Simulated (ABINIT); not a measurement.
# NaHO (R3m): G0W0 in ABINIT against the exchange cutoff, part 2 of 2

Aim: move the exchange cutoff of a G0W0 run on NaHO (R3m) over a wide range.

ABINIT 10.8.3; LDA and many-body steps on it, plane waves. Known limits of the many-body steps: not at the basis limit; coarse k mesh.

So far. Step 2 (Screening, 4×4×4 mesh, 21 bands, screening to 106.1 eV): Local fields lower ε∞ by 8 %. On a Γ-centred mesh this coarse the value itself is usually too large, while a short band sum pulls it down.

**5. 15.2 Ha**

Level of this step: G0W0 on LDA, plane waves, norm-conserving pseudopotentials (ABINIT).

The self-energy is evaluated for the states that the input lists, and the levels follow from it, in one-shot runs by the linearised quasiparticle equation.

The input, run.abi:

```
acell 3*1.0 Angstrom
rprim 
  1.905653384186 1.100229494321 2.540512334809
  -1.905653384186 1.100229494321 2.540512334809
  -0.000000000000 -2.200458988704 2.540512334782
ntypat 3
znucl 11 1 8
natom 3
typat 1 2 3
xred 
  0.014030000000 0.014030000000 0.014030000000
  0.613306000000 0.613306000000 0.613306000000
  0.485869000000 0.485869000000 0.485869000000
pp_dirpath "pseudos"
pseudos "Na.upf, H.upf, O.upf"
ecut 38
ngkpt 4 4 4
nshiftk 1
shiftk 0 0 0
kptopt 1
chksymbreak 0
istwfk *1
occopt 1
irdwfk 1
optdriver 4
nband 21
gwcalctyp 0
ecutsigx 15.2
symsigma 1
nkptgw 1
kptgw 
  0.0000000000 0.0000000000 0.0000000000
bdgw 
  7 11
ecuteps 3.9
irdscr 1
ppmodel 1
indata_prefix "in"
outdata_prefix "out"
tmpdata_prefix "tmp"
```

The run is started by

```
$ OMP_NUM_THREADS=1 mpirun -n 4 abinit run.abi > log
```

The log of the run:

```text
.Version 10.8.3 of ABINIT. v10.8.2 released Aug 2026.

 Symmetries : space group R3 m (#160); Bravais hR (rhombohedral)
[... echo of the input left out ...]
== DATASET  1 ==================================================================
-   mpi_nproc: 4, omp_nthreads: 1 (-1 if OMP is not activated)

--- !DatasetInfo
iteration_state: {dtset: 1, }
dimensions: {natom: 3, nkpt: 13, mband: 21, nsppol: 1, nspinor: 1, nspden: 1, mpw: 2428, }
cutoff_energies: {ecut:  38.0, pawecutdg:  -1.0, }
[...]
9   2.373 -10.279  -5.674  -2.419   0.865  -0.156  -8.389   1.891   4.263
       10  12.151  -7.750  -2.326  -2.857   0.864  -0.157  -5.531   2.219  14.370
       11  12.151  -7.750  -2.326  -2.857   0.864  -0.157  -5.531   2.219  14.370

== END DATASET(S) ==============================================================
================================================================================

 -outvars: echo values of variables after computation  --------
           etotal      0.0000000000E+00
            nband          21
             nkpt          13
          spgroup         160
 [... the other variables as echoed above ...]

 Calculation completed.
```

Run time: 3.6 s. Hardware: 4 MPI ranks of Arm Neoverse N1, shared host; peak memory 0.33 GiB; 14 s of CPU time.

Numbers from this step:

```
G0W0 gap on the points computed              : 5.97 eV
starting gap on the mesh                     : 3.075 eV
k of the valence top                         : 0, 0, 0
k of the conduction bottom                   : 0, 0, 0
least direct G0W0 gap on the computed points : 5.97 eV
```

The gap on the mesh goes from 3.07 eV to 5.97 eV, a correction of +2.90 eV.

**6. 26.6 Ha**

run.abi: that of step 5 with these lines changed.

```diff
@@ -27,3 +27,3 @@
 gwcalctyp 0
-ecutsigx 15.2
+ecutsigx 26.6
 symsigma 1
```

The log of the run:

```text
.Version 10.8.3 of ABINIT. v10.8.2 released Aug 2026.

 Symmetries : space group R3 m (#160); Bravais hR (rhombohedral)
[... echo of the input left out ...]
== DATASET  1 ==================================================================
-   mpi_nproc: 4, omp_nthreads: 1 (-1 if OMP is not activated)

--- !DatasetInfo
iteration_state: {dtset: 1, }
dimensions: {natom: 3, nkpt: 13, mband: 21, nsppol: 1, nspinor: 1, nspden: 1, mpw: 2428, }
cutoff_energies: {ecut:  38.0, pawecutdg:  -1.0, }
[...]
9   2.373 -10.279  -5.718  -2.419   0.865  -0.156  -8.427   1.852   4.225
       10  12.151  -7.750  -2.330  -2.857   0.864  -0.157  -5.535   2.215  14.367
       11  12.151  -7.750  -2.330  -2.857   0.864  -0.157  -5.535   2.215  14.367

== END DATASET(S) ==============================================================
================================================================================

 -outvars: echo values of variables after computation  --------
           etotal      0.0000000000E+00
            nband          21
             nkpt          13
          spgroup         160
 [... the other variables as echoed above ...]

 Calculation completed.
```

It took 3.9 s on 4 MPI ranks; peak memory 0.42 GiB.

Numbers from this step:

* G0W0 gap on the points computed: 6.039 eV
* starting gap on the mesh: 3.075 eV
* k of the valence top: 0, 0, 0
* k of the conduction bottom: 0, 0, 0
* least direct G0W0 gap on the computed points: 6.039 eV

Against the run before, the gap moves by +0.069 eV.

**7. 38 Ha**

run.abi: that of step 6 with these lines changed.

```diff
@@ -27,3 +27,3 @@
 gwcalctyp 0
-ecutsigx 26.6
+ecutsigx 38
 symsigma 1
```

The log of the run:

```text
.Version 10.8.3 of ABINIT. v10.8.2 released Aug 2026.

 Symmetries : space group R3 m (#160); Bravais hR (rhombohedral)
[... echo of the input left out ...]
== DATASET  1 ==================================================================
-   mpi_nproc: 4, omp_nthreads: 1 (-1 if OMP is not activated)

--- !DatasetInfo
iteration_state: {dtset: 1, }
dimensions: {natom: 3, nkpt: 13, mband: 21, nsppol: 1, nspinor: 1, nspden: 1, mpw: 2428, }
cutoff_energies: {ecut:  38.0, pawecutdg:  -1.0, }
[...]
9   2.373 -10.279  -5.721  -2.419   0.865  -0.156  -8.430   1.850   4.222
       10  12.151  -7.750  -2.331  -2.857   0.864  -0.157  -5.536   2.215  14.366
       11  12.151  -7.750  -2.331  -2.857   0.864  -0.157  -5.536   2.215  14.366

== END DATASET(S) ==============================================================
================================================================================

 -outvars: echo values of variables after computation  --------
           etotal      0.0000000000E+00
            nband          21
             nkpt          13
          spgroup         160
 [... the other variables as echoed above ...]

 Calculation completed.
```

It took 4 s on 4 MPI ranks; peak memory 0.4 GiB.

Numbers from this step:

| Quantity | Value |
| --- | --- |
| G0W0 gap on the points computed | 6.050 eV |
| starting gap on the mesh | 3.075 eV |
| k of the valence top | 0, 0, 0 |
| k of the conduction bottom | 0, 0, 0 |
| least direct G0W0 gap on the computed points | 6.050 eV |

Against the run before, the gap moves by +0.011 eV.

**8. Side by side**

Times are wall times on 4 MPI ranks of Arm Neoverse N1, shared host, good to a factor of about two. A run's time includes the screening step that it read.

```tsv
run	mesh	bands	screening cutoff (eV)	DFT gap (eV)	gap on the mesh (eV)	direct (eV)	ε∞ used	time
3.8 Ha	4×4×4	21	106.1	3.075	5.207	5.207	2.33	15 s
7.6 Ha	4×4×4	21	106.1	3.075	5.735	5.735	2.33	15 s
15.2 Ha	4×4×4	21	106.1	3.075	5.970	5.970	2.33	15 s
26.6 Ha	4×4×4	21	106.1	3.075	6.039	6.039	2.33	15 s
38 Ha	4×4×4	21	106.1	3.075	6.050	6.050	2.33	15 s
```

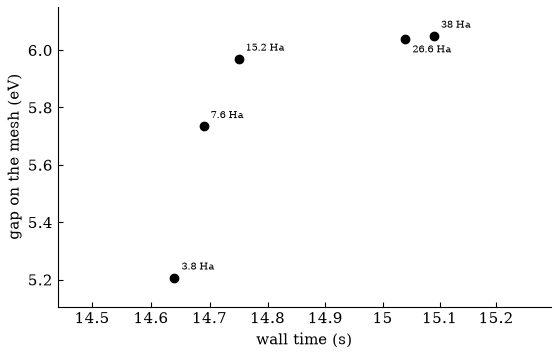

Result against wall time.

**9. Outcome**

```json
{"3.8 Ha": "5.207 eV", "7.6 Ha": "5.735 eV", "15.2 Ha": "5.970 eV", "26.6 Ha": "6.039 eV", "38 Ha": "6.050 eV", "known limits": "not at the basis limit; coarse k mesh"}
```

**Reading.** The setting moved: exchange cutoff. From 3.8 Ha to 38 Ha the gap moves by +0.84 eV. The last step still moves it by +0.011 eV. Bands and screening cutoff are coupled, so a series along one setting does not show full convergence. Below the screening cutoff the correlation part is cut too. Bands and cutoff are finite, so the gap is not at the basis limit. The miss can reach some tenths of an eV and take either sign; the mesh is an error of its own. In the G0W0 runs levels were corrected at 1 k point alone, so a gap called «on the mesh» is the least over those, and an edge elsewhere would be missed. The 4×4×4 mesh is coarse for this cell, which bears on the long-range parts of exchange and screening.

[Paths, hosts, dates, memory and timing lines, banners, echoed tables and standing remarks are left out of the program output.]

[Logs are printed without paths, hosts, clocks, repeated set-up lines and the standing remarks that a program may print on its own settings, such as how far it seeks lower states.]

[Runs of the session that timed out or met a known fault of the program may be left out.]

[Hosts, paths, dates, database ids (printed as entryN), source tags and the programs' standing remarks are cut or masked in the printed files.]

[G0W0 gaps are taken among the corrected bands and points alone; a level outside them can change the order at an edge.]

[Where the unnamed code stands beside ABINIT at settings called matched, ABINIT's density can come from a denser mesh and the files from another edition; pairs whose starting gaps differed by over 0.03 eV were left out, so agreement reads better than it is.]
